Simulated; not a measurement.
# Field-gradient calculation of MnCoGe

System: MnCoGe (6 atoms in the cell).
Method: DFT LDA, scalar-relativistic, plane waves, PAW, spin-polarised.

The structure derives from a Materials Project entry. Figures and captions count atoms from 1; the log counts them from 0 in places.

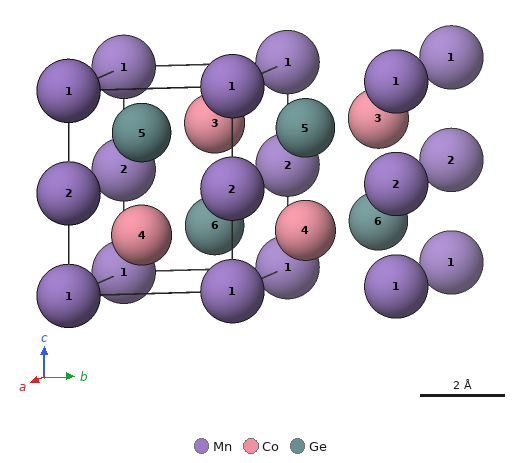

*The input geometry (spheres-only view of the cell of the calculation, repeated 1 × 2 × 1, seen slightly off an axis; atoms are numbered from 1 in the order of the input).*

Key numbers

| quantity | value |
| --- | --- |
| outcome | converged |
| space group (tolerance 0.01 Å) | P6₃/mmc (194) |
| electrons treated | 92 |
| free energy | −26240.7418 eV |
| Fermi energy | 18.942 eV |
| gap on the k-point mesh | none (metallic) |
| net moment of the cell | 5.07 μB |
| integrated absolute moment | 5.38 μB |
| pressure | 0.00 GPa |
| field gradient V_zz (10²¹ V/m²) | Mn −4.92, Mn −4.92, Co 2.79, Co 2.79, Ge 8.42, Ge 8.42 |
| largest force (length of the vector) | under 0.001 eV/Å |
| hardware | 2 threads of AMD EPYC (Zen 5), 32 GiB of memory available, shared host |
| wall time | 6.8 s (CPU time 13 s) |
| peak memory | 0.87 GiB |

Notes

The program warns: the state was not tested for a lower one.

Input
```yaml
crystal:
  lattice:
    - [3.9741253877, 0.0, 0.0]
    - [-1.9870626939, 3.4416935436, 0.0]
    - [0.0, 0.0, 4.9457912004]
  atoms:
    - { symbol: Mn, position: [0.0, 0.0, 0.0], spin: 2.34 }
    - { symbol: Mn, position: [0.0, 0.0, 0.5], spin: 2.34 }
    - { symbol: Co, position: [0.3333333333, 0.6666666667, 0.75], spin: 0.4 }
    - { symbol: Co, position: [0.6666666667, 0.3333333333, 0.25], spin: 0.4 }
    - { symbol: Ge, position: [0.6666666667, 0.3333333333, 0.75] }
    - { symbol: Ge, position: [0.3333333333, 0.6666666667, 0.25] }
basis:
  ecutwfc: 420
  ecutrho_ratio: 4
kpoints:
  mp_grid: { grid: [12, 12, 8] }
hamiltonian:
  xc: lda
scf:
  occupations: { method: gaussian, width: 0.05 }
  lower_state_search: "off"
output:
  forces: true
  stress: true
  eigenvalues: true
  populations: true
  efg:
    contact_densities: true
    quadrupole_moments_barn: { Ge: -0.196, Mn: 0.33, Co: 0.42 }
magnetization:
  spin_polarized: true
checkpoint:
  read: start.run
  write: ck
  compress: false
  write_wavefunctions: false
  write_every: 100000
```

Command:
```bash
dft run input.yaml --threads 2 --pin off --max-ram 5120MiB --backend cpu --events-out ev --progress --plain --runs-dir out
```

What the program printed
```
Engine: dft, x86_64-unknown-linux-gnu
Pseudopotentials: kind: paw
Pseudopotential: Mn, paw, valence charge 15, recommended cutoff 420 eV (normal), Mn.paw
Pseudopotential: Co, paw, valence charge 17, recommended cutoff 420 eV (normal), Co.paw
Pseudopotential: Ge, paw, valence charge 14, recommended cutoff 420 eV (normal), Ge.paw
Functional definition: SPW92
  exchange = slater_x
  correlation = pw_c
Crystal: 6 atoms, lattice volume = 67.647 Å³
Basis set: ecut = 420 eV, 1349 PW (Γ)
Bands: 59, of which v1, the nominal top of the filled ones, is band 46 counted from 1 (45 counted from 0)
Symmetry: 24 space group operations
Space group: P63/mmc (ITA 194), of the structure as read, at distance tolerance 4.1e-5 Å
Magnetic group: BNS 194.263 (UNI 1493), of the structure as read, at distance tolerance 4.1e-5 Å
k-points: 95 of 1152
Non-local potential: Mn, projectors of the file, l = 0: 3, l = 1: 2, l = 2: 3, l = 3: 1
Non-local potential: Co, projectors of the file, l = 0: 3, l = 1: 2, l = 2: 3, l = 3: 1
Non-local potential: Ge, projectors of the file, l = 0: 2, l = 1: 2, l = 2: 3, l = 3: 1
PAW form: soft (Blöchl's): semilocal exchange-correlation on the pseudo side does not see the compensation charge
PAW frozen core: Mn, regenerated for the run's functional, and the local potential with it (the file was generated under x = pbe(κ = 0.804, μ = 0.2195149727645171), c = pbe(β = 0.06672455060314922))
PAW frozen core: Co, regenerated for the run's functional, and the local potential with it (the file was generated under x = pbe(κ = 0.804, μ = 0.2195149727645171), c = pbe(β = 0.06672455060314922))
PAW frozen core: Ge, regenerated for the run's functional, and the local potential with it (the file was generated under x = pbe(κ = 0.804, μ = 0.2195149727645171), c = pbe(β = 0.06672455060314922))
PAW one-centre angular grid: Mn, 590 points (default); XC on 64 Gauss nodes
PAW one-centre angular grid: Co, 590 points (default); XC on 64 Gauss nodes
PAW one-centre angular grid: Ge, 590 points (default); XC on 64 Gauss nodes
Initial density: read from a saved state, or passed on in memory by an earlier SCF of this step, an earlier step, the calling program or the single point that the run made first
Starting moments: Σ|m| = 5.48 μB on 4 of 6 sites; this step starts from the density that it was given
Initial wavefunctions: pseudopotential atomic-orbital guess
Functional: x = slater, c = lda
iter 1 solved again at ethr=1.04e-7 eV; its pass at ethr=3.10e-3 eV (dr2=9.53e-5 eV) is discarded
SCF iter   1: F=—  HF=-26240.741770 eV  |F-HF|=—  |Δ(HF+E_count)|=         —  Δρ=6.57e-7 (↑4.25e-7 ↓6.57e-7)  dr2=4.28e-10  dr2_m=4.04e-11  M=5.065 μB ∫|m|=5.380 μB  β_m=0.30  ethr=1.04e-7  ⟨swp⟩=3.1  Hψ=67537  notcnv=0
eigensolver tolerance schedule: the retry pair's looser diagonalisation over-reported the residual by 222713.43 of it (diagonalisation noise at an unbounded share of the residual, at the tolerance the schedule requests for it); recorded, not acted on — ethr = c·dr2/N_el stays at c = 1.0e-1
preconditioner: auto → Kerker (q_TF=auto, 2.872 Å⁻¹)  [metal: Δε(μ)=0.001 eV  Ē_g=14.561 eV  σ=0.050 eV  W_gap=0.01  n_scr=22 (ndim 8)  ℏωp=35.0 eV  f_vac=0.000  D(μ)=4.86/eV (n_scr^D=52)]
spin=Collinear: Kerker preconditioning applied to the charge; magnetization (m = ρ↑ − ρ↓) channel mixes plain (no charge-response kernel on spin).
SCF iter   2: F=-26240.741770 eV  HF=-26240.741770 eV  |F-HF|=1.54e-9  |Δ(HF+E_count)|=   7.87e-8  Δρ=9.44e-7 (↑7.04e-7 ↓9.44e-7)  dr2=1.50e-9  dr2_m=1.15e-11  M=5.065 μB ∫|m|=5.380 μB  ethr=1.00e-12  ⟨swp⟩=6.6  Hψ=44888  notcnv=0
SCF 1 converged in 2 iterations: F = -26240.741770 eV  dr2 = 1.50e-9
  greatest PAW one-centre occupation: 1.002 electrons in one spin orbital (limit 2), on the Co atom at site 3 (counted from 0), in its partial waves of l = 1
SCF converged after 2 iterations
Magnetization: 5.0655 μB (48.5327 up, 43.4673 down)
Absolute magnetization: 5.3818 μB (∫|ρ↑−ρ↓|, with the PAW one-centre terms)
Spin contamination: 0.1649 ħ² per cell (⟨S²⟩ above its minimum at these occupations)
Per-site moments (μB) at R_I (Å): [(2.128420811009001, 1.0200694350825001), (2.128420811009003, 1.0200694350825001), (0.36355671109581245, 0.9464657244862711), (0.3635567110958128, 0.9464657244862711), (-0.036452714361831874, 0.9464657244862711), (-0.036452714361832284, 0.9464657244862711)]
Free energy (F): -26240.741770 eV
Harris-Foulkes:  -26240.741770 eV  (|F-HF|=1.54e-9)
Internal energy: -26240.735694 eV  (E = F + TS)
E sigma→0 (E₀):  -26240.738732 eV
Entropy (-TS):   -0.006076 eV (-1.013 meV/atom)
Fermi energy:    18.941590 eV
--- Per-component energies (eV) ---
  E_band       = -836.717321
  E_kinetic    = 1767.561620
  E_local      = -12586.472572  (includes V_loc(G=0)·N_el)
  E_nonlocal   = 2267.376982
  E_hartree    = 5394.619720
  E_xc         = -700.882095
  E_vxc        = -842.573607  (∫ρ·V_xc dr)
  E_paw        = -9284.653283  (= ΣΔE_a)
  E_vpaw       = -2231.852316  (= ΣTr[D̂ρ^β])
  E_aug_tail   = 0.000628  (compensation charges beyond the density's cutoff)
  E_ewald      = -13103.707752
  E_core_change = 5.421060  (= ΣΔE_core)
  E_smearing   = -0.006076  (= −TS)
  E_closure    = 0.000000  (closes the sum)
  Σ components = -26240.741770   (vs F -26240.741770, Δ=0.00e0)
--- Forces (eV/Å), atoms counted from 1 ---
  atom   1  Mn    -0.00000000    -0.00000000     0.00000000
  atom   2  Mn     0.00000000    -0.00000000     0.00000000
  atom   3  Co    -0.00000000    -0.00000000     0.00000000
  atom   4  Co     0.00000000     0.00000000     0.00000000
  atom   5  Ge     0.00000000     0.00000000     0.00000000
  atom   6  Ge    -0.00000000    -0.00000000     0.00000000
  max |Σ_I F_I| component: 5.09e-17 eV/Å
--- Stress (GPa, compression-positive) ---
       -0.000036       0.000000       0.000000
        0.000000      -0.000036       0.000000
        0.000000       0.000000      -0.000047
  P = ⅓ Tr σ = -0.0000 GPa (-0.000 kbar)
--- PAW observables at the nuclei: V_zz in 10²¹ V/m², potentials from the cell's mean, atoms counted from 1 ---
  atom   1  Mn V_zz =    -4.916123   η = 0.0000   by run symmetry: allowed   C_q = -39.2275 MHz
            electrostatic potential = -3038.719969 V   contact ρ = 87278.750016 e/Å³   contact ρ_s (e/Å³): all electrons -1.893853, valence +2.883981
  atom   2  Mn V_zz =    -4.916123   η = 0.0000   by run symmetry: allowed   C_q = -39.2275 MHz
            electrostatic potential = -3038.719969 V   contact ρ = 87278.750016 e/Å³   contact ρ_s (e/Å³): all electrons -1.893853, valence +2.883981
  atom   3  Co V_zz =    +2.788694   η = 0.0000   by run symmetry: allowed   C_q = +28.3207 MHz
            electrostatic potential = -3394.059878 V   contact ρ = 114053.074572 e/Å³   contact ρ_s (e/Å³): all electrons -1.578431, valence -0.592720
  atom   4  Co V_zz =    +2.788694   η = 0.0000   by run symmetry: allowed   C_q = +28.3207 MHz
            electrostatic potential = -3394.059878 V   contact ρ = 114053.074572 e/Å³   contact ρ_s (e/Å³): all electrons -1.578431, valence -0.592720
  atom   5  Ge V_zz =    +8.415497   η = 0.0000   by run symmetry: allowed   C_q = -39.8832 MHz
            electrostatic potential = -4332.155645 V   contact ρ = 209197.112014 e/Å³   contact ρ_s (e/Å³): all electrons -0.701230, valence -0.678721
  atom   6  Ge V_zz =    +8.415497   η = 0.0000   by run symmetry: allowed   C_q = -39.8832 MHz
            electrostatic potential = -4332.155645 V   contact ρ = 209197.112014 e/Å³   contact ρ_s (e/Å³): all electrons -0.701230, valence -0.678721
--- Band table (eV; the first three rows and the last of 190) ---
  k-point 0 ↑: bands = ["-75.2712", "-75.2703", "-60.5769", "-60.5231", "-39.0373", "-39.0373", "-39.0347", "-39.0347", "-38.9456", "-38.9370", "-29.7848", "-29.7848", "-29.7394", "-29.7394", "-29.7281", "-29.3132", "-5.7156", "-5.7071", "-5.6910", "-5.6910", "-5.6521", "-5.6521", "-5.6508", "-5.6508", "-5.6491", "-5.6491", "5.9251", "10.0417", "12.6742", "13.6202", "13.6202", "15.1688", "15.3295", "15.3295", "15.4329", "15.4329", "15.6725", "15.6725", "17.4727", "17.4727", "17.6014", "18.0868", "18.0868", "18.0929", "18.0929", "18.4297", "19.0718", "19.0718", "20.3384", "21.5070", "22.0753", "22.4207", "22.4207", "22.5751", "22.5751", "23.7604", "23.7604", "24.5741", "28.4196"]
  k-point 1 ↑: bands = ["-75.2711", "-75.2704", "-60.5748", "-60.5252", "-39.0372", "-39.0372", "-39.0348", "-39.0348", "-38.9453", "-38.9373", "-29.7831", "-29.7831", "-29.7411", "-29.7411", "-29.7126", "-29.3293", "-5.7145", "-5.7066", "-5.6900", "-5.6900", "-5.6568", "-5.6568", "-5.6487", "-5.6487", "-5.6475", "-5.6475", "6.0215", "9.6983", "12.9573", "13.6538", "13.6538", "15.0629", "15.0629", "15.2169", "15.6441", "15.6441", "15.6886", "15.6886", "17.5184", "17.5249", "17.5249", "18.0763", "18.0763", "18.0979", "18.0979", "18.4761", "19.0090", "19.0090", "20.3411", "21.6100", "21.8061", "22.5269", "22.5269", "22.5962", "22.5962", "23.7085", "23.7085", "24.9423", "27.6253"]
  k-point 2 ↑: bands = ["-75.2710", "-75.2704", "-60.5690", "-60.5310", "-39.0369", "-39.0369", "-39.0350", "-39.0350", "-38.9444", "-38.9383", "-29.7782", "-29.7782", "-29.7460", "-29.7460", "-29.6683", "-29.3749", "-5.7116", "-5.7056", "-5.6869", "-5.6869", "-5.6629", "-5.6629", "-5.6476", "-5.6476", "-5.6452", "-5.6452", "6.3074", "8.9612", "13.5449", "13.7541", "13.7541", "14.7346", "14.7346", "15.2935", "15.7348", "15.7348", "15.8110", "15.8110", "17.3453", "17.6678", "17.6678", "18.0510", "18.0510", "18.1167", "18.1167", "18.4155", "18.8364", "18.8364", "20.4565", "21.3594", "22.0137", "22.6590", "22.6590", "22.7957", "22.7957", "23.6289", "23.6289", "25.5959", "26.4691"]
  k-point 94 ↓: bands = ["-74.8392", "-74.8392", "-58.2566", "-58.2566", "-38.5999", "-38.5999", "-38.5988", "-38.5988", "-38.5666", "-38.5666", "-27.5218", "-27.5218", "-27.4294", "-27.4294", "-27.4282", "-27.4282", "-5.7132", "-5.7132", "-5.6819", "-5.6819", "-5.6754", "-5.6754", "-5.6625", "-5.6625", "-5.6611", "-5.6611", "9.2892", "9.2892", "12.5843", "12.5843", "13.8790", "13.8790", "15.6903", "15.6903", "16.8428", "16.8428", "17.1064", "17.1064", "17.4807", "17.4807", "17.7866", "17.7866", "19.0344", "19.0344", "19.4054", "19.4054", "19.4316", "19.4316", "19.9964", "19.9964", "20.7928", "20.7928", "25.6353", "25.6353", "26.2402", "26.2402", "28.2647", "28.2647", "29.0166"]
--- Löwdin populations: 6 sites ---
  site symbol       q [e]    m [muB]
     0     Mn     14.5327     2.2846
     1     Mn     14.5327     2.2846
     2     Co     16.6421     0.3598
     3     Co     16.6421     0.3598
     4     Ge     14.5183    -0.1115
     5     Ge     14.5183    -0.1115
  spilling = 0.006672 (of n_electrons = 92.000000)
```

File populations.tsv
```
# site	symbol	l	j	q_up	q_dn
# orbitals = lowdin
# n_electrons = 92.000000
# spilling = 0.006672
0	Mn	0_3S	-	0.998749	0.998887
0	Mn	0_4S	-	0.270817	0.258716
0	Mn	1_3P	-	2.997331	2.996716
0	Mn	2_3D	-	4.141758	1.869688
1	Mn	0_3S	-	0.998749	0.998887
1	Mn	0_4S	-	0.270817	0.258716
1	Mn	1_3P	-	2.997331	2.996716
1	Mn	2_3D	-	4.141758	1.869688
2	Co	0_3S	-	0.985817	0.985929
2	Co	0_4S	-	0.281977	0.288477
2	Co	1_3P	-	2.996259	2.996389
2	Co	2_3D	-	4.236927	3.870341
3	Co	0_3S	-	0.985817	0.985929
3	Co	0_4S	-	0.281977	0.288477
3	Co	1_3P	-	2.996259	2.996389
3	Co	2_3D	-	4.236927	3.870341
4	Ge	0_4S	-	0.703936	0.704802
4	Ge	1_4P	-	1.501044	1.612455
4	Ge	2_3D	-	4.998448	4.997627
5	Ge	0_4S	-	0.703936	0.704802
5	Ge	1_4P	-	1.501044	1.612455
5	Ge	2_3D	-	4.998448	4.997627
```

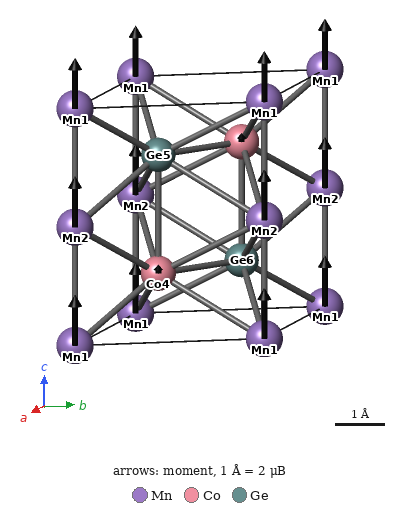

*Magnetic moments of the sites as black arrows (ball-and-stick view of the cell of the calculation, seen slightly off an axis; atoms are numbered from 1 in the order of the input); small moments hardly show. The run is collinear, so the axis drawn is arbitrary.*

Site moments: Mn1, Mn2 (2.13 μB); Co3, Co4 (0.36 μB). They are counted near the atoms and needn't add up to the moment of the cell.

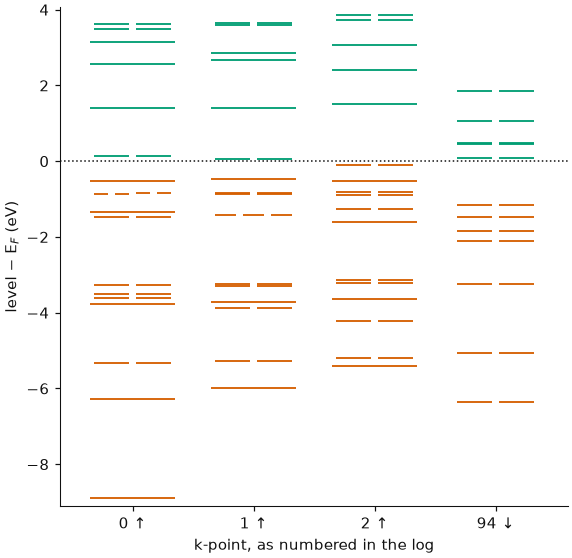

*Kohn–Sham levels near the Fermi level (dotted) at the few k-points that the log prints; levels within 0.02 eV of each other stand side by side.*

The system is metallic on the full mesh.
